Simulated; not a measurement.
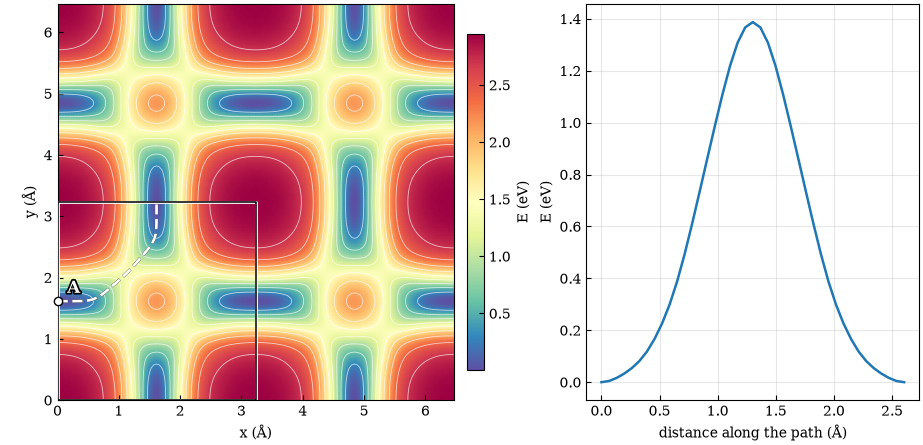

N on a Si₂W(001) slab cut from the I4/mmm phase, its upper half relaxed before the scan (6 atoms of substrate and one adsorbate in a 1 × 1 cell). N is moved over the surface cell; relaxed at each place: the height of the adsorbate's atoms; substrate rigid; the origin of the map has the adsorbate above Si6. Places are given modulo a cell vector. The map is drawn in real space over the plane of the surface. The scan uses an 8 × 8 grid; 15 points were computed and 49 follow by symmetry. Energies: eV, counted from the lowest grid point. With one adsorbate in each 1 × 1 cell, its nearest image is 3.2 Å away, so neighbouring adsorbates interact. Level of theory: DFT PBE, scalar-relativistic, plane waves, PAW. Settings: cutoff 420 eV, k-mesh 8×8×1, gaussian smearing 0.1 eV, no spin polarisation.

Drawn: a smooth colour map with a few white contour lines, a line along the lowest path, the outline of one cell of the 2 × 2 shown, the energy along the path at the right, the start A. Between grid points the surface is interpolated.

### Describe the path and its barrier.

The easiest path leads from the well at a bridge site between two Si atoms, (0/8, 4/8) of the cell vectors to a well of about the same depth at a bridge site between two Si atoms, (4/8, 0/8) of the cell vectors. Its highest point lies about 1.4 eV above the bottom of the first well on the interpolated surface, at (3/8, 5/8) of the cell vectors [nearest 1 Si at 1.85 Å]. This is the barrier on the constrained surface; relaxing the other coordinates would change it.

PAW datasets: the set soft_1.

The run behind this (7 atoms in its input) took 17 min of wall time on one thread of Arm Neoverse V2. Command: `dft run input.yaml --threads 1 --pin off --max-ram 3072MiB --backend cpu --events-out ev --progress --plain --runs-dir out`. The host was shared with other jobs. The program was a development build.
